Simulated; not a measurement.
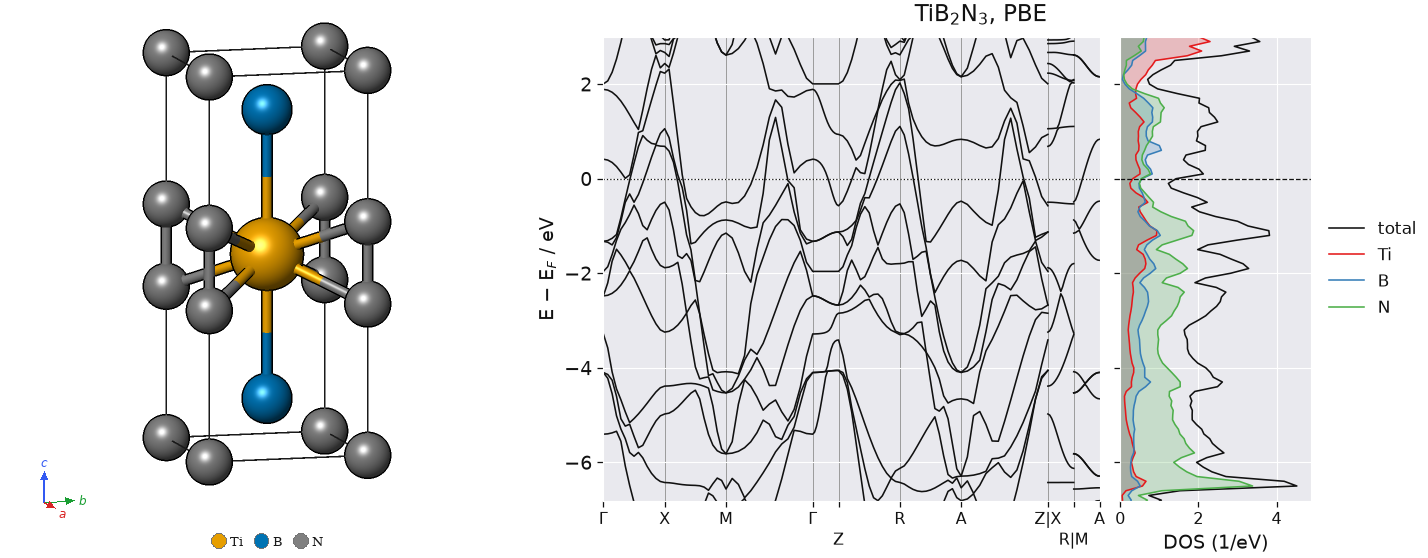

Band structure and density of states, beside the structure. Energies are counted from the Fermi level. The partial curves are projected on Löwdin-orthogonalised atomic shells.

The input:

```
crystal:
  lattice:
    - [2.7985943821, 0.0, 0.0]
    - [0.0, 2.7985943821, 0.0]
    - [0.0, 0.0, 6.6411605578]
  atoms:
    - { symbol: Ti, position: [0.5, 0.5, 0.5] }
    - { symbol: B, position: [0.5, 0.5, 0.8749549522] }
    - { symbol: B, position: [0.5, 0.5, 0.1250450478] }
    - { symbol: "N", position: [0.0, 0.0, 0.0] }
    - { symbol: "N", position: [0.0, 0.0, 0.6068429691] }
    - { symbol: "N", position: [0.0, 0.0, 0.3931570309] }
basis:
  ecutwfc: 420
kpoints:
  mp_grid: { grid: [14, 14, 6] }
  band_path:
    path:
      - [[0.0, 0.0, 0.0], [0.0, 0.5, 0.0], [0.5, 0.5, 0.0], [0.0, 0.0, 0.0], [0.0, 0.0, 0.5], [0.0, 0.5, 0.5], [0.5, 0.5, 0.5], [0.0, 0.0, 0.5]]
      - [[0.0, 0.5, 0.0], [0.0, 0.5, 0.5]]
      - [[0.5, 0.5, 0.0], [0.5, 0.5, 0.5]]
    npoints: 14
hamiltonian:
  xc: pbe
scf:
  occupations: { method: gaussian, width: 0.1 }
  n_extra_bands: 15
output:
  forces: true
  stress: true
  eigenvalues: true
  populations: true
  dos: { projected: true, de: 0.02, nscf_kmesh: { grid: [17, 17, 8] } }
  bader: true
  write_density: true
  write_potential: true
  elf: true
  volumetric_format: npy
```

Run as:
```bash
dft run input.yaml --threads 1 --pin off --max-ram 2560MiB --backend cpu --events-out ev --progress --plain --runs-dir out
```

Q: Is there a gap at the Fermi level?

A: A metal: 3 bands cross the Fermi level along this path.

Q: Which levels at A lie nearest to the Fermi level?

A: At A the nearest levels lie 0.47 eV below and 0.83 eV above the Fermi level.

Q: On which lines of the path do bands cross the Fermi level?

A: Bands cross the Fermi level on Γ–X, X–M, M–Γ, Γ–Z, Z–R, R–A, A–Z and M–A, and not on X–R.

Q: What carries the states at the Fermi level?

A: By projected weight, the states within 0.3 eV of the Fermi level are B (40 %), N (40 %) and Ti (25 %).

The structure is an invented one, so it need not be a known or stable phase. The electron count is odd and the run has no spin polarisation, so a magnetic state may lie lower.

The PBE single point behind this (6 atoms in its input) took 54 s on one thread of Arm Neoverse V2, with a peak memory of 0.49 GiB. The host was shared, and the program was a development build.
